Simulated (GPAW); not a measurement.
**AgI: optical spectrum from first principles**

Aim: the dielectric function of AgI, and the optical constants that follow from it. The cell comes from an older database entry, whose edges can differ from later determinations, mostly by under a per cent.

Method: DFT, PBE, plane-wave PAW (GPAW data sets), scalar-relativistic, RPA, optical limit, in GPAW 26.7.0.

The database entry behind the starting cell differs from later determinations by our own check (about 0.3 % short), so it need not match the best structure at ambient conditions.

### 1. The starting structure

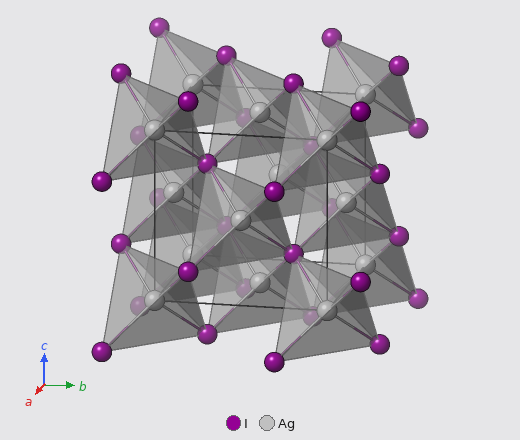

The starting structure, seen slightly off an axis (iodine purple, silver light grey). This picture shows the conventional cell, with its axes. Some periodic images of atoms are drawn too.

Structure file:

```cif
data_structure
_symmetry_space_group_name_H-M 'F-43m'
_symmetry_Int_Tables_number 216
_cell_length_a 6.4730
_cell_length_b 6.4730
_cell_length_c 6.4730
_cell_angle_alpha 90.000
_cell_angle_beta 90.000
_cell_angle_gamma 90.000
_cell_volume 271.22
loop_
_atom_site_label
_atom_site_type_symbol
_atom_site_symmetry_multiplicity
_atom_site_Wyckoff_symbol
_atom_site_fract_x
_atom_site_fract_y
_atom_site_fract_z
_atom_site_occupancy
I1 I 4 c 0.25000 0.25000 0.25000 1
Ag1 Ag 4 a 0.00000 0.00000 0.00000 1
```

### 2. Ground state

First the ground state: is it a metal or has it a gap?

This step: DFT, PBE, plane-wave PAW (GPAW data sets), scalar-relativistic, ground state (GPAW 26.7.0).

Contents of gs.py:

```python
from ase import Atoms
from ase.dft.bandgap import bandgap
from gpaw import GPAW, PW, FermiDirac

atoms = Atoms(['I', 'Ag'],
              cell=[[0.000000000000, 3.236500000000, 3.236500000000],
                    [3.236500000000, 0.000000000000, 3.236500000000],
                    [3.236500000000, 3.236500000000, 0.000000000000]],
              scaled_positions=[[0.750000000000, 0.750000000000, 0.750000000000],
                                [0.000000000000, 0.000000000000, 0.000000000000]],
              pbc=[True, True, True])
atoms.calc = GPAW(mode=PW(500), xc='PBE', kpts={'size': (6, 6, 6), 'gamma': True},
                  occupations=FermiDirac(0.05), maxiter=150, txt='gs.txt')
print('energy (eV)', atoms.get_potential_energy())
print('Fermi level (eV)', atoms.calc.get_fermi_level())
print('valence electrons', atoms.calc.get_number_of_electrons())
print('gap (eV)', bandgap(atoms.calc, output=None)[0])
print('direct gap (eV)', bandgap(atoms.calc, direct=True, output=None)[0])
atoms.calc.write('gs.gpw')
```

Run with:

```bash
> OMP_NUM_THREADS=1 python gs.py
```

Numbers of over 12 decimals in the logs are rounded to 6 here.

The log of the run:

```text
__  _  _
 | _ |_)|_||  |
 |__||  | ||/\| - 26.7.0

Versions:
  Python: 3.12.14
  ASE:    3.29.0
  Numpy:  2.5.5
  Scipy:  1.18.1
  Libxc:  7.0.0

Input parameters:
  mode=PW(ecut=500.0),
  kpts=MonkhorstPack(size=(6, 6, 6), gamma=True),
  maxiter=150,
  occupations=Occupations(name='fermi-dirac', width=0.05, fixmagmom=False),
  xc=XC(name='PBE')

Diagonalizing LCAO Hamiltonian
Converting LCAO to pw mode

                      I

       Ag

Atoms  # Å, Bohr magnetons
|   | symbol |        x |        y |        z |    initial magnetic moments |
| 0 |      I | 4.854750 | 4.854750 | 4.854750 | ( 0.0000,  0.0000,  0.0000) |
| 1 |     Ag | 0.000000 | 0.000000 | 0.000000 | ( 0.0000,  0.0000,  0.0000) |

Unit cell  # Å
| periodic |        x |        y |        z |  lengths |    angles |
|      yes | 0.000000 | 3.236500 | 3.236500 | 4.577102 | 60.000000 |
|      yes | 3.236500 | 0.000000 | 3.236500 | 4.577102 | 60.000000 |
|      yes | 3.236500 | 3.236500 | 0.000000 | 4.577102 | 60.000000 |

Number of symmetries: 24
Symmetry operations  # r_c * U_cc + t_c -> r_c
|    | kind |            matrix            |
|  0 |  E   |  1, 0, 0,  0, 1, 0,  0, 0, 1 |
|  1 |  σ   |  1, 0, 0,  0, 0, 1,  0, 1, 0 |
|  2 |  σ   |  1, 0,-1,  0, 1,-1,  0, 0,-1 |
|  3 |  C3  |  1, 0,-1,  0, 0,-1,  0, 1,-1 |
|  4 |  C3  |  1,-1, 0,  0,-1, 1,  0,-1, 0 |
|  5 |  σ   |  1,-1, 0,  0,-1, 0,  0,-1, 1 |
|  6 |  σ   |  0, 1, 0,  1, 0, 0,  0, 0, 1 |
|  7 |  C3  |  0, 1, 0,  0, 0, 1,  1, 0, 0 |
|  8 |  C2  |  0, 1,-1,  1, 0,-1,  0, 0,-1 |
|  9 |  S4  |  0, 1,-1,  0, 0,-1,  1, 0,-1 |
| 10 |  C3  |  0, 0, 1,  1, 0, 0,  0, 1, 0 |
| 11 |  σ   |  0, 0, 1,  0, 1, 0,  1, 0, 0 |
| 12 |  S4  |  0, 0,-1,  1, 0,-1,  0, 1,-1 |
| 13 |  C3  |  0, 0,-1,  0, 1,-1,  1, 0,-1 |
| 14 |  S4  |  0,-1, 1,  1,-1, 0,  0,-1, 0 |
| 15 |  C2  |  0,-1, 1,  0,-1, 0,  1,-1, 0 |
| 16 |  C3  |  0,-1, 0,  1,-1, 0,  0,-1, 1 |
| 17 |  S4  |  0,-1, 0,  0,-1, 1,  1,-1, 0 |
| 18 |  S4  | -1, 1, 0, -1, 0, 1, -1, 0, 0 |
| 19 |  C3  | -1, 1, 0, -1, 0, 0, -1, 0, 1 |
| 20 |  C3  | -1, 0, 1, -1, 1, 0, -1, 0, 0 |
| 21 |  S4  | -1, 0, 1, -1, 0, 0, -1, 1, 0 |
| 22 |  σ   | -1, 0, 0, -1, 1, 0, -1, 0, 1 |
| 23 |  C2  | -1, 0, 0, -1, 0, 1, -1, 1, 0 |

BZ-sampling:
  Number of BZ points: 216
  Number of IBZ points: 16

  Monkhorst-Pack size: [6, 6, 6]
  Monkhorst-Pack shift: [0.083333, 0.083333, 0.083333]

K-points  # in reciprocal-cell coordinates
|     |                                coordinates |     weight |
|   0 | (  0.00000000,   0.00000000,   0.00000000) | 0.00462963 |
|   1 | (  0.16666667,   0.16666667,   0.00000000) | 0.02777778 |
|   2 | (  0.16666667,   0.16666667,   0.16666667) | 0.03703704 |
|   3 | (  0.33333333,   0.16666667,   0.16666667) | 0.05555556 |
|   4 | (  0.33333333,   0.33333333,  -0.33333333) | 0.05555556 |
|   5 | (  0.33333333,   0.33333333,   0.00000000) | 0.02777778 |
|   6 | (  0.33333333,   0.33333333,   0.16666667) | 0.11111111 |
|   7 | (  0.33333333,   0.33333333,   0.33333333) | 0.03703704 |
|   8 | (  0.50000000,   0.33333333,  -0.33333333) | 0.11111111 |
|   9 | (  0.50000000,   0.33333333,  -0.16666667) | 0.05555556 |
| ... |                                            |            |
|  15 | (  0.50000000,   0.50000000,   0.50000000) | 0.01851852 |

Plane wave coefficients: 1759
Cutoff: 500.0 eV

Spin-components: 1 (collinear spins)
Bands:           16
Projectors:      11
Spin-degeneracy: 2
Datatype:        complex128

Parallelization:
  kpt:    1
  domain: 1
  band:   1

Density:
  Valence electrons: 24.0
  Components: 1
  Grid points: [24 24 24]
  Charge: 0.0  # |e|

Potential:
  Grid points: [24 24 24]

species:
  I:
    name:    Iodine
    id:
    Z:       53.0
    valence: 7
    core:    46
    charge:  0.0  # [|e|]
    compensation charges:
      type: gauss
      rc: 0.37  # [Å]
      lmax: 2
    cutoffs:
      filter: 2.06  # [Å]
      core: 2.90  # [Å]
    projectors
    | kind |    occ | energy [eV] | rcut [Å] |
    |   5s |  2.000 |     -17.382 |    1.164 |
    |   5p |  5.000 |      -7.088 |    1.164 |
    |    s |        |       9.829 |    1.164 |
    |    p |        |      20.123 |    1.164 |
    |    d |        |       0.000 |    1.164 |

    Using partial waves for I as LCAO basis

  Ag:
    name:    Silver
    id:
    Z:       47.0
    valence: 17
    core:    30
    charge:  0.0  # [|e|]
    compensation charges:
      type: gauss
      rc: 0.40  # [Å]
      lmax: 2
    cutoffs:
      filter: 2.35  # [Å]
      core: 2.19  # [Å]
    projectors
    | kind |    occ | energy [eV] | rcut [Å] |
    |   5s |  1.000 |      -4.401 |    1.286 |
    |   4p |  6.000 |     -58.577 |    1.328 |
    |   5p |  0.000 |      -0.738 |    1.328 |
    |   4d | 10.000 |      -7.446 |    1.180 |
    |    s |        |      22.811 |    1.286 |
    |    d |        |      19.766 |    1.180 |

    Using partial waves for Ag as LCAO basis

Reference energy: -338138.622020  # eV

eigensolver:
  PPCG
  Converge bands: occupied
  niter=2

density mixing:
  MSR1-Mixer
  Pratt-step length: 0.05
  Maximum mixing coefficient: 0.75
  Old densities: 10
  SVD Regularization: 0.005
  Good broyden scale: 1.0
  Trust region scale: 1.0
  Backstep threshold: 4.0
  History deletion threshold: 6.0
  Fourier metric: weight=20.0, sigma=0.015

occupation numbers:
  Fermi-Dirac:
    width: 0.0500  # eV

poisson solver:
  ecut: 4000.0  # eV

xc functional:
  name: PBE with 2 nearest neighbor stencil

convergence criteria:
- Maximum [total energy] change in last 3 cyles: 0.0005 eV / valence electron
- Maximum integral of absolute [dens]ity change: 0.0001 electrons / valence electron
- Maximum integral of absolute [eigenst]ate change: 4e-08 eV^2 / valence electron
maximum number of iterations: 150

SCF iterations
|iter     |      energy | eigst |  dens |
|iter:   1||   -4.919478 | -0.55 |       |
|iter:   2||   -4.901367 | -2.71 | -1.61 |
|iter:   3||   -4.849119 | -1.97 | -1.65 |
|iter:   4||   -4.847434 | -3.21 | -2.00 |
|iter:   5||   -4.847495c| -4.00 | -2.34 |
|iter:   6||   -4.847514c| -5.73 | -3.34 |
|iter:   7||   -4.847518c| -6.79 | -3.74 |
|iter:   8||   -4.847518c| -7.53c| -4.85c|

Converged in 8 steps
SCF loop duration: 4.485 s (0.561 s/step)
Energy contributions relative to reference atoms: (reference = -338138.622020)

Energy contributions:
  Kinetic:          10.254138
  Coulomb:         -10.044694
  Zero:              0.078703
  External:          0.000000
  Xc:               -5.135664
  Entropy:          -0.000000
  Spinorbit:         0.000000
  ----------------------------
  Free energy:      -4.847518
  Extrapolated:     -4.847518

dipole moment: (-15.058898, -15.058898, -15.058898)  # |e|*Ang

Fermi level: 3.856
Eigenvalues  # (at kpt = [0.000, 0.000, 0.000])
| band index |      eig [eV] | occ [0-2] |
|          0 |       -50.960 |     2.000 |
|        ... |               |           |
|          4 |        -1.122 |     2.000 |
|          5 |        -1.122 |     2.000 |
|          6 |        -1.122 |     2.000 |
|          7 |         0.057 |     2.000 |
|          8 |         0.057 |     2.000 |
|          9 |         3.157 |     2.000 |
|         10 |         3.157 |     2.000 |
|         11 |         3.157 |     2.000 |
|         12 |         4.494 |     0.000 |
|         13 |         8.895 |     0.000 |
|         14 |         8.895 |     0.000 |
|         15 |         8.895 |     0.000 |

Gap: 1.337 eV
Transition (v -> c):
  (s=0, k=0, n=11, [0.00, 0.00, 0.00]) -> (s=0, k=0, n=12, [0.00, 0.00, 0.00])
No difference between direct/indirect transitions

--- standard output ---
energy (eV) -4.847518
Fermi level (eV) 3.855531
valence electrons 24.0
gap (eV) 1.337191
direct gap (eV) 1.337191
```

It took 6.3 s on 1 thread of Intel Xeon Platinum 8488C (Sapphire Rapids), shared host; peak memory 0.15 GiB.

Read-outs, printed or worked out from the files:

```
energy                 : -4.848 eV
Fermi energy           : 3.856 eV
gap on the k-mesh      : 1.337 eV
direct gap on the mesh : 1.337 eV
electrons              : 24
```

There is a gap, 1.34 eV on this mesh (points off the mesh can give less), so no carriers' term is needed.

### 3. Bands for the response

At the fixed density, many empty bands are solved on the mesh of the response, since the spectrum sums over them.

This step: DFT, PBE, plane-wave PAW (GPAW data sets), scalar-relativistic, bands at fixed density (GPAW 26.7.0).

Contents of nscf.py:

```python
from ase.dft.bandgap import bandgap
from gpaw import GPAW, FermiDirac

calc = GPAW('gs.gpw').fixed_density(kpts={'size': (9, 9, 9), 'gamma': True}, nbands=52, convergence={'bands': 46},
                                    occupations=FermiDirac(0.001), txt='nscf.txt')
print('gap (eV)', bandgap(calc, output=None)[0])
print('direct gap (eV)', bandgap(calc, direct=True, output=None)[0])
print('top band over the Fermi level (eV)', min(calc.get_eigenvalues(kpt=k)[45] for k in range(len(calc.get_ibz_k_points()))) - calc.get_fermi_level())
calc.write('full.gpw', mode='all')
```

Run with:

```bash
> OMP_NUM_THREADS=1 python nscf.py
```

The log of the run:

```text
Diagonalizing LCAO Hamiltonian
Converting LCAO to pw mode
convergence criteria:
- Maximum integral of absolute [eigenst]ate change: 4e-08 eV^2 / valence electron
maximum number of iterations: 150

SCF iterations
|iter     |      energy | eigst |  dens |
|iter:   1||             | +3.63 |       |
|iter:   2||             | +2.24 |       |
|iter:   3||             | +1.19 |       |
|iter:   4||             | -0.14 |       |
|iter:   5||             | -1.25 |       |
|iter:   6||             | -2.28 |       |
|iter:   7||             | -3.13 |       |
|iter:   8||             | -4.08 |       |
|iter:   9||             | -4.88 |       |
|iter:  10||             | -5.82 |       |
|iter:  11||             | -6.52 |       |
|iter:  12||             | -7.30 |       |
|iter:  13||             | -7.85c|       |
SCF steps: 13
  __  _  _
 | _ |_)|_||  |
 |__||  | ||/\| - 26.7.0

Versions:
  Python: 3.12.14
  ASE:    3.29.0
  Numpy:  2.5.5
  Scipy:  1.18.1
  Libxc:  7.0.0

Input parameters:
  mode=PW(ecut=500.0),
  convergence={'bands': 46},
  gpts=array([24, 24, 24]),
  kpts=MonkhorstPack(size=(9, 9, 9), gamma=True),
  maxiter=150,
  nbands=52,
  occupations=Occupations(name='fermi-dirac', width=0.001, fixmagmom=False),
  parallel={},
  xc=XC(name='PBE')

--- standard output ---
gap (eV) 1.337191
direct gap (eV) 1.337191
top band over the Fermi level (eV) 31.571034
```

Wall time 43 s (1 thread); peak memory 0.22 GiB.

### 4. Dielectric function, RPA

Transitions between filled and empty bands, summed over the zone, give the optical response, so mesh, band count and broadening shape it.

The induced potential is part of this response.

This step: DFT, PBE, plane-wave PAW (GPAW data sets), scalar-relativistic, RPA, optical limit (GPAW 26.7.0).

Contents of df.py:

```python
from gpaw.response.df import DielectricFunction

df = DielectricFunction('full.gpw', frequencies={'type': 'nonlinear', 'domega0': 0.03, 'omega2': 8},
                        ecut=30,
                        eta=0.1,
                        nbands=46,
                        txt='df.txt')
for direction in ['x']:
    df.get_dielectric_function(xc='RPA', direction=direction, filename=f'df_{direction}.csv')
```

Run with:

```bash
> OMP_NUM_THREADS=1 python df.py
```

The log of the run:

```text
Using integrator: PointIntegrator
NonLinearFrequencyDescriptor(from 0.000 to 89.957 eV, 531 points)
Nonperiodic BCs:  [False False False]
Using integrator: PointIntegrator
NonLinearFrequencyDescriptor(from 0.000 to 89.957 eV, 531 points)
Nonperiodic BCs:  [False False False]

Calculating chi0 body with:
    Ground state adapter containing:
    Number of spins: 1
    Number of kpoints: 729
    Number of irreducible kpoints: 35
    Number of completely occupied states: 12
    Number of partially occupied states: 12

    Linear response parametrization:
    q_c: [0.0, 0.0, 0.0]
    Number of frequency points: 531
    Planewave cutoff: 30.0
    Number of bands: 46
    Number of planewaves: 27
    Broadening (eta): 0.1

Integrating chi0 body.

Symmetries of q_c:
    Direct symmetries (Uq -> q): 24
    Indirect symmetries (TUq -> q): 24
In total 48 allowed symmetries.

35 groups of equivalent kpoints. 95.198903% reduction.

Integral kind: spectral function

Calculating chi0 optical extensions with:
    Ground state adapter containing:
    Number of spins: 1
    Number of kpoints: 729
    Number of irreducible kpoints: 35
    Number of completely occupied states: 12
    Number of partially occupied states: 12

    Linear response parametrization:
    Number of frequency points: 531
    Planewave cutoff: 30.0
    Number of bands: 46
    Number of planewaves: 27
    Broadening (eta): 0.1
Integrating chi0 head and wings.

Symmetries of q_c:
    Direct symmetries (Uq -> q): 24
    Indirect symmetries (TUq -> q): 24
In total 48 allowed symmetries.

35 groups of equivalent kpoints. 95.198903% reduction.

Integral kind: spectral function wings
```

It took 8.4 s on 1 thread; peak memory 0.25 GiB.

Numbers from this step:

* electronic dielectric constant ε∞, mean over x, y and z (by symmetry where fewer were run): 5.066
* main peak of Im epsilon, first axis: 5.517 eV
* centre of weight of the strongest loss peak in the window: 16.40 eV

Some rows of df_x.csv (energy; Re and Im without local fields; Re and Im with them):

```text
0.000000, 5.637783, -0.000000, 5.066380, 0.000000
0.651243, 5.782194, 0.050695, 5.207043, 0.049733
1.347938, 6.018977, 0.984655, 5.421640, 1.016410
2.095014, 5.637914, 1.083737, 4.955389, 1.116026
2.898142, 6.365622, 1.881532, 5.563376, 1.900233
3.763875, 7.059385, 4.684871, 6.157924, 4.486289
4.699832, 6.378865, 4.571100, 4.908987, 4.113917
5.714917, 3.201584, 5.871683, 2.006838, 4.621248
6.819608, 0.896456, 8.191411, 1.769737, 5.336126
8.026317, -2.580598, 4.579090, -0.851695, 4.560211
9.349861, -0.379614, 2.450364, 0.101015, 1.915480
10.808071, -0.912879, 1.518693, -0.395710, 1.662472
12.422601, -0.156259, 0.882663, 0.032276, 0.854371
14.220012, 0.299988, 0.833043, 0.439455, 0.671216
16.233242, 0.162080, 0.745364, 0.446957, 0.629296
18.503643, 0.344064, 0.343751, 0.429592, 0.390649
21.083856, 0.438065, 0.317306, 0.584860, 0.386674
24.041937, 0.562400, 0.235747, 0.623675, 0.285480
27.467452, 0.636377, 0.171232, 0.685784, 0.245817
```

The Im ε, E ∥ x has structure finer than the step of the table below, so its rows give means over 2 eV, whole bins alone (the curve runs from 0 to 29.9 eV). Peaks (eV: height): 1.9: 2.33, 3.3: 3.77, 3.8: 4.83, 4.7: 4.11, 5.5: 7.13, 6.9: 5.75, 7.8: 4.80.

Values under the direct gap are tails of Lorentzian lines. The Im ε, E ∥ x by photon energy; means over each step:

```csv
photon energy (eV),"Im ε, E ∥ x"
2,1.12
4,3.25
6,4.90
8,3.74
10,1.85
12,1.01
14,0.749
16,0.756
18,0.520
20,0.452
22,0.394
24,0.302
26,0.278
28,0.260
```

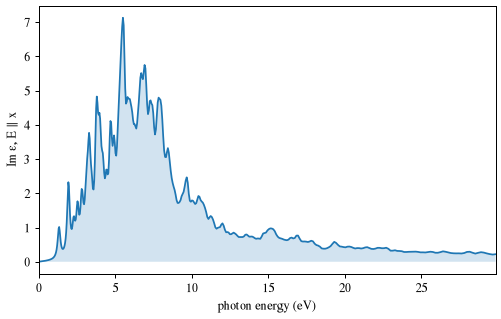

Im ε, E ∥ x, plotted against photon energy.

The Re ε, E ∥ x by photon energy:

```csv
photon energy (eV),"Re ε, E ∥ x"
0.0,5.07
2.5,5.87
5.0,4.30
7.5,0.00456
10.0,-0.210
12.5,0.0707
15.0,0.557
17.5,0.413
20.0,0.535
22.5,0.588
25.0,0.645
27.5,0.688
```

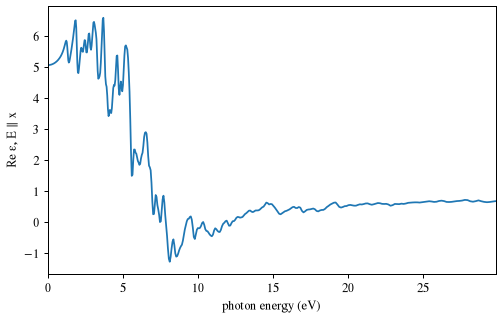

Re ε, E ∥ x, plotted against photon energy.

The Im ε, E ∥ x has structure finer than the step of the table below, so its rows give means over 2 eV, whole bins alone (the curve runs from 0 to 29.9 eV). Peaks (eV: height): without local fields 1.9: 2.26, 3.3: 3.80, 3.8: 4.96, 5.5: 9.22, 6.7: 9.01, 7.8: 6.12; with local fields 1.9: 2.33, 3.3: 3.77, 3.8: 4.83, 4.7: 4.11, 5.5: 7.13, 6.9: 5.75, 7.8: 4.80.

Values under the direct gap are tails of Lorentzian lines. Im ε, E ∥ x against photon energy; means over each step:

```csv
photon energy (eV),without local fields,with local fields
2,1.10,1.12
4,3.39,3.25
6,6.93,4.90
8,4.45,3.74
10,2.05,1.85
12,1.02,1.01
14,0.880,0.749
16,0.769,0.756
18,0.451,0.520
20,0.367,0.452
22,0.287,0.394
24,0.227,0.302
26,0.201,0.278
28,0.180,0.260
```

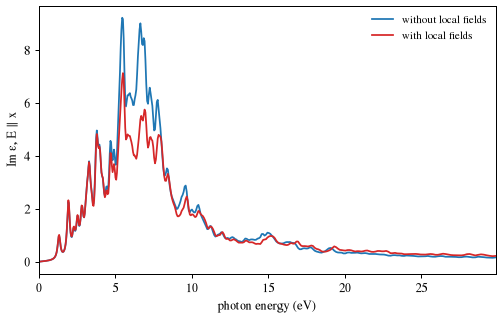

Im ε, E ∥ x, plotted against photon energy.

The loss function −Im 1/ε at q → 0, E ∥ x has structure finer than the step of the table below, so its rows give means over 2 eV, whole bins alone (the curve runs from 0 to 29.9 eV). Peaks (eV: height): 9.2: 0.571, 13.1: 1.27, 15.7: 1.19, 18.0: 1.32, 19.6: 1.06, 22.9: 0.893.

Values under the direct gap are tails of Lorentzian lines. Loss function −Im 1/ε at q → 0, E ∥ x against energy loss; means over each step:

```csv
energy loss (eV),"loss function −Im 1/ε at q → 0, E ∥ x"
2,0.0331
4,0.0962
6,0.151
8,0.270
10,0.533
12,0.996
14,1.02
16,1.03
18,1.13
20,0.896
22,0.793
24,0.651
26,0.536
28,0.484
```

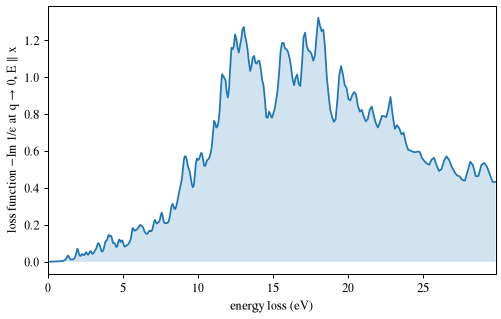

Loss function −Im 1/ε at q → 0, E ∥ x, plotted against energy loss.

The reflectivity at normal incidence, E ∥ x has structure finer than the step of the table below, so its rows give means over 2 eV, whole bins alone (the curve runs from 0 to 29.9 eV). Peaks (eV: height): 3.8: 24.3, 5.6: 30.9, 7.0: 30.5, 8.1: 36.3, 8.6: 34.6, 9.8: 27.5, 11.0: 26.6.

The reflectivity at normal incidence, E ∥ x by photon energy; means over each step:

```csv
photon energy (eV),"reflectivity at normal incidence, E ∥ x (%)"
2,17.3
4,19.6
6,24.3
8,30.2
10,22.5
12,18.5
14,7.77
16,7.92
18,6.17
20,3.83
22,3.01
24,2.25
26,1.66
28,1.43
```

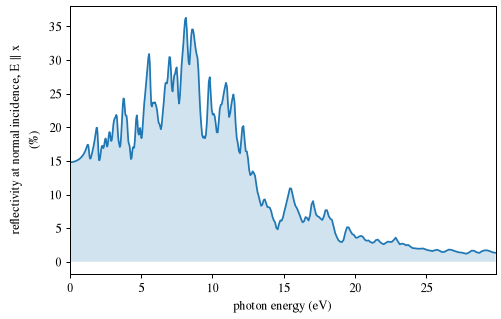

Reflectivity at normal incidence, E ∥ x against photon energy.

At chosen wavelengths:

```csv
wavelength (nm),n,k,R (%),1/α
1550,2.30,0.016,15.5,7.8 µm
633,2.41,0.475,18.6,106 nm
450,2.49,0.345,19.0,104 nm
365,2.26,0.683,18.5,43 nm
308,2.14,0.972,20.8,25 nm
248,2.21,0.762,18.8,26 nm
193,1.93,1.035,20.1,15 nm
```

Below the direct gap, k and the depth come from the tails of the Lorentzian lines, not from transitions.

Rows near the edge hang on the gap, which this functional as a rule makes too small, and phonon-assisted absorption is left out.

### 5. Summary of results

```
electronic dielectric constant ε∞, mean over x, y and z (by symmetry where fewer were run) (RPA) : 5.07
main peak of Im epsilon, first axis                                                              : 5.52 eV
centre of weight of the strongest loss peak in the window, first axis                            : 16.4 eV
```

At this level (PBE, RPA) AgI has ε∞ = 5.07 and n = 2.30 at 1550 nm, and Im ε peaks at 5.5 eV. On the mesh the gap is 1.34 eV and the least direct gap 1.34 eV. Local fields change the static value along x from 5.64 to 5.07 (-10 %). Distinct maxima of Im ε, read by a parabola through the highest points, lie at 3.81 eV (4.8), 5.52 eV (7.1), 6.94 eV (5.8) and 7.87 eV (4.8). Excitons and phonon-assisted transitions are missing; PBE gaps are as a rule too small, which pulls the onset down and ε∞ up. Spin-orbit coupling is left out although heavy atoms are present. The sum runs over mesh points, so small or evenly spaced maxima can still be ripples of the mesh. In this version of GPAW the matrix elements of the optical limit are incomplete, which can lower ε − 1 by up to a tenth where first-row anions or d states rule, and shift it by more in d metals. Besides steps told in other documents, this task had 2 runs with a known fault of program or setting; those not told in a step above aren't shown.

[Machine, clock and banner lines and Python warnings are left out of the logs.]

[Logs are printed without paths, hosts, clocks, repeated set-up lines and the standing remarks that a program may print on its own settings, such as how far it seeks lower states.]

[Hosts, paths, dates, database ids (printed as entryN), source tags and the programs' standing remarks are cut or masked in the printed files.]
